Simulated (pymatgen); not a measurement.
# X-ray powder lines of KCrF₃

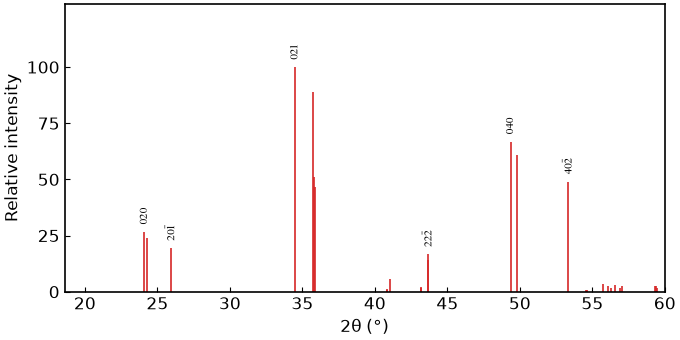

KCrF₃ (space group C2/m, No. 12), a = 7.977 Å, b = 8.575 Å, c = 5.826 Å and β = 133.1°. The X-ray powder pattern was calculated from the crystal structure from 5° to 60° for Co Kα radiation (1.7903 Å) (kinematic theory, neutral, spherical atoms, B factors of 0.8 to 0.9 Å²). Lines under 0.5 % of the strongest are left out.

The highest line, (021), stands at 2θ = 34.49° (d = 3.020 Å). The next strongest, (221̄) at 35.70°, reaches 89 % of it. h + k is even for every line, because the cell is C-centred. Towards low angles the pattern ends with (020) at 24.10°, from planes 4.288 Å apart. (221̄) and (200) lie only 0.11° apart near 35.7°, so a laboratory diffractometer would show them as one peak.

The nine strongest lines:

```
2θ (°)  d (Å)   hkl  planes  relative intensity
 24.10  4.288   020       2                  27
 24.30  4.253   001       2                  24
 34.49  3.020   021       4                 100
 35.70  2.920  221̄       4                  89
 35.81  2.912   200       2                  51
 35.87  2.907  202̄       2                  47
 49.36  2.144   040       2                  67
 49.78  2.127   002       2                  61
 53.34  1.994  402̄       2                  49
```

Measured cost: 1.2 s on 1 thread of Arm Neoverse V2, shared host (pymatgen, X-ray powder pattern, KCrF3).
